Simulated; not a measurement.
# Trans-Cu(NH3)2(malonaldehydate)2 (C6H12CuN2O4): structure and electronic state

What does trans-Cu(NH3)2(malonaldehydate)2 (C6H12CuN2O4) look like as a doublet, and where do its frontier electrons sit?

The runs use an electronic-structure code, Gaussian basis; UKS PBE0-D4/def2-TZVP.

Plan: a search for the lowest solution at PBE-D4/def2-SVP; a single point at PBE0-D4/def2-TZVP.

1 further run of the same task is left out (set aside as unsound or not needed).

### Step 1. The relaxed structure

The doublet was relaxed beforehand with PBE-D4/def2-SVP.

25 atoms, charge 0, spin multiplicity 2.

Atoms are counted from 1 here; the program's logs count them from 0.

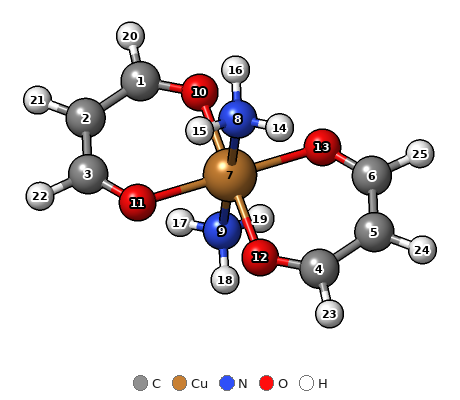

The geometry (carbon grey, copper orange, nitrogen blue, oxygen red, hydrogen white); atoms are numbered from 1 in the order of the file.

No spin-orbit coupling is included.

Bonds by kind at the end (by distance):

```tsv
bond	count	shortest (Å)	longest (Å)
Cu–O	4	2.039	2.040
C–C	4	1.413	1.413
C–O	4	1.265	1.265
Cu–N	2	2.319	2.319
C–H	6	1.100	1.122
H–N	6	1.028	1.029
```

### Step 2. Searching for the lowest solution, PBE-D4/def2-SVP

start.molden holds the orbitals of an earlier run on this state, given as this run's starting guess.

Contents of in.yaml:

```yaml
crystal:
  periodic: [false, false, false]
  atoms:
    - {symbol: C, position_ang: [2.763394, 0.949926, -0.023143]}
    - {symbol: C, position_ang: [2.363326, 2.302277, -0.105874]}
    - {symbol: C, position_ang: [1.022168, 2.738187, -0.021265]}
    - {symbol: C, position_ang: [-2.764728, -0.948708, 0.023354]}
    - {symbol: C, position_ang: [-2.364874, -2.301079, 0.105532]}
    - {symbol: C, position_ang: [-1.023766, -2.737078, 0.021013]}
    - {symbol: Cu, position_ang: [-0.000816, 0.000595, 0.000281]}
    - {symbol: N, position_ang: [-0.108913, -0.112650, 2.314182]}
    - {symbol: N, position_ang: [0.110728, 0.111230, -2.313594]}
    - {symbol: O, position_ang: [2.035778, -0.080217, 0.079308]}
    - {symbol: O, position_ang: [-0.026870, 2.038158, 0.081864]}
    - {symbol: O, position_ang: [-2.037030, 0.081217, -0.078879]}
    - {symbol: O, position_ang: [0.025372, -2.037097, -0.082296]}
    - {symbol: H, position_ang: [-0.805860, -0.772084, 2.684869]}
    - {symbol: H, position_ang: [-0.332306, 0.808141, 2.713661]}
    - {symbol: H, position_ang: [0.800279, -0.395019, 2.702589]}
    - {symbol: H, position_ang: [0.801045, 0.777994, -2.683610]}
    - {symbol: H, position_ang: [-0.800189, 0.380857, -2.707127]}
    - {symbol: H, position_ang: [0.347380, -0.807983, -2.708937]}
    - {symbol: H, position_ang: [3.870178, 0.767905, -0.044041]}
    - {symbol: H, position_ang: [3.149045, 3.067398, -0.187926]}
    - {symbol: H, position_ang: [0.869616, 3.849472, -0.041272]}
    - {symbol: H, position_ang: [-3.870984, -0.766950, 0.043693]}
    - {symbol: H, position_ang: [-3.150722, -3.066097, 0.187387]}
    - {symbol: H, position_ang: [-0.871258, -3.848394, 0.040210]}
basis:
  gaussian: {orbitals: def2-SVP, initial_orbitals: start.molden}
magnetization: {spin_polarized: true, initial_magnetization: 1}
hamiltonian: {xc: pbe, dispersion: d4}
output: {orbitals: {seedname: orbitals}}
```

Run with:

```sh
$ dft run in.yaml --threads 2 --pin off --events-out ev --progress --plain --max-ram 32768MiB --backend cuda --devices 0, --max-vram 18GiB
```

Standard output:

```text
Functional definition: PBE
  name "PBE"
  cite "Perdew, Burke & Ernzerhof, Phys. Rev. Lett. 77, 3865 (1996) doi:10.1103/PhysRevLett.77.3865"
  parent pbe
  parameter kappa = 0.804
  parameter beta = 0.06672455060314922
  exchange = pbe_x(kappa = kappa, mu = beta*pi^2/3)
  correlation = pbe_c(beta = beta)
2944 factors; their error is unknown
mean field evaluation 1: about -62182.2285 eV, gradient 2.7e-1 eV
mean field evaluation 2: about -62182.0722 eV, gradient 5.5e-4 eV
mean field evaluation 4: about -62182.0722 eV, gradient 1.8e-5 eV
mean field evaluation 8: about -62180.1613 eV, gradient 2.4e1 eV
mean field evaluation 16: about -62182.2118 eV, gradient 6.5e-2 eV
mean field evaluation 32: about -62182.0722 eV, gradient 9.3e-6 eV
mean field evaluation 64: about -62181.7500 eV, gradient 9.7e0 eV
mean field -62182.07218033 eV, -2285.1490041048 hartree, gradient 1.8e-5 eV, S^2 0.751250; 7 other end points of the search recorded, 0 dependent functions left out
reference -62182.07225310 eV, -2285.1490067791 hartree; 62, 61 occupied and 197, 198 virtual orbitals, 2944 factors
Total energy: -62182.87450266 eV, -2285.1784889066 hartree
```

Run time: 11 s. Hardware: 1 × H100 (card shared with other runs) with 2 threads of AMD EPYC 7R13, shared host; peak host memory 0.94 GiB.

From the report: HOMO -3.73 eV, LUMO -3.33 eV (over both spins); ⟨S²⟩ 0.751 (pure: 0.75).

### Step 3. Single point, PBE0-D4/def2-TZVP

in.yaml: that of step 2 with these lines changed.

```diff
@@ -29,5 +29,6 @@
 basis:
-  gaussian: {orbitals: def2-SVP, initial_orbitals: start.molden}
+  gaussian: {orbitals: def2-TZVP, fitting: {mean_field: def2-universal-jkfit}, initial_orbitals: start.molden}
 magnetization: {spin_polarized: true, initial_magnetization: 1}
-hamiltonian: {xc: pbe, dispersion: d4}
+hamiltonian: {xc: pbe0, dispersion: d4}
+scf: {omitted_lower_state_checks: [starts]}
 output: {orbitals: {seedname: orbitals}}
```

Launched as before.

Standard output (excerpt; [...] marks lines left out):

```text
Functional definition: PBE0
  name "PBE0"
  cite "Adamo & Barone, J. Chem. Phys. 110, 6158 (1999) doi:10.1063/1.478522"
  cite "Perdew, Burke & Ernzerhof, Phys. Rev. Lett. 77, 3865 (1996) doi:10.1103/PhysRevLett.77.3865"
  parent pbe
[...]
1392 factors; integrals over basis functions are off by at most 8.7e-1 eV
[...]
mean field -62208.57759337 eV, -2286.1230600679 hartree, gradient 2.7e-5 eV, S^2 0.752265; 0 other end points of the search recorded, 0 dependent functions left out
reference -62208.57764306 eV, -2286.1230618941 hartree; 62, 61 occupied and 427, 428 virtual orbitals, 1392 factors
Total energy: -62209.27384185 eV, -2286.1486467278 hartree
Checks for a lower state left out: starts
```

Wall time 6 s (1 × H100 (card shared with other runs) with 2 threads of AMD EPYC 7R13, shared host); peak host memory 1 GiB.

From the report: HOMO -6.27 eV, LUMO -1.97 eV (over both spins); ⟨S²⟩ 0.752 (pure: 0.75).

Mulliken charges, from this run's orbitals:

C1 0.12; C2 -0.27; C3 0.12; C4 0.12; C5 -0.27; C6 0.12; Cu7 0.46; N8 -0.64; N9 -0.64; O10 -0.34; O11 -0.34; O12 -0.34; O13 -0.34; H14 0.26; H15 0.26; H16 0.26; H17 0.26; H18 0.26; H19 0.26; H20 0.10; H21 0.12; H22 0.10; H23 0.10; H24 0.12; H25 0.10

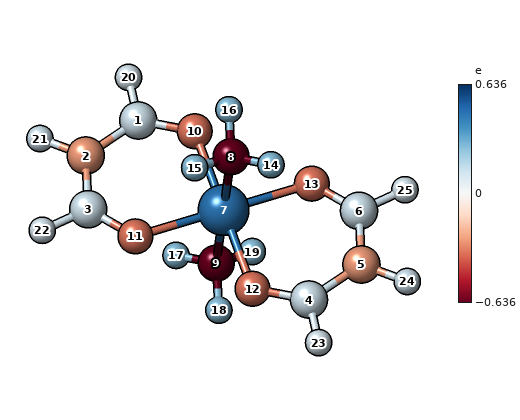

Mulliken charges, from this run's orbitals, as colours on the atoms.

Mulliken spin populations:

C1 -0.01; C2 0.00; C3 -0.01; C4 -0.01; C5 0.00; C6 -0.01; Cu7 0.72; N8 0.00; N9 0.00; O10 0.07; O11 0.07; O12 0.07; O13 0.07; H14 0.00; H15 0.00; H16 0.00; H17 0.00; H18 0.00; H19 0.00; H20 0.01; H21 0.00; H22 0.01; H23 0.01; H24 0.00; H25 0.01

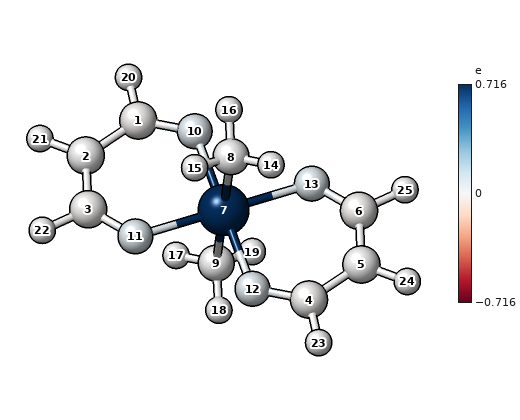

Mulliken spin populations, as colours on the atoms.

Largest Mayer bond orders: C1–O10 1.62; C3–O11 1.62; C4–O12 1.62; C6–O13 1.62; C1–C2 1.33; C2–C3 1.33; C4–C5 1.33; C5–C6 1.33; C1–H20 0.97; C3–H22 0.97.

### Step 4. What came out

| quantity | value |
| --- | --- |
| point group | C2h |
| near neighbours of the metal | N 2.32, N 2.32, O 2.04, O 2.04, O 2.04, O 2.04 Å |
| HOMO, LUMO at PBE0-D4/def2-TZVP (over both spins) | -6.27, -1.97 eV |
| ⟨S²⟩ | 0.752 |
| charge on the metal (Mulliken, PBE0-D4/def2-TZVP) | +0.46 e |
| spin on the metal (Mulliken) | 0.72 |

In words: The metal has 6 near neighbours by the distance rule, from 2.04 to 2.32 Å. Of 1 unpaired electron, 0.72 sit on the metal by Mulliken's count: the rest is spread on the ligands. No usable vibrations, so a minimum isn't proven. Whether this spin is the lowest isn't tested here.
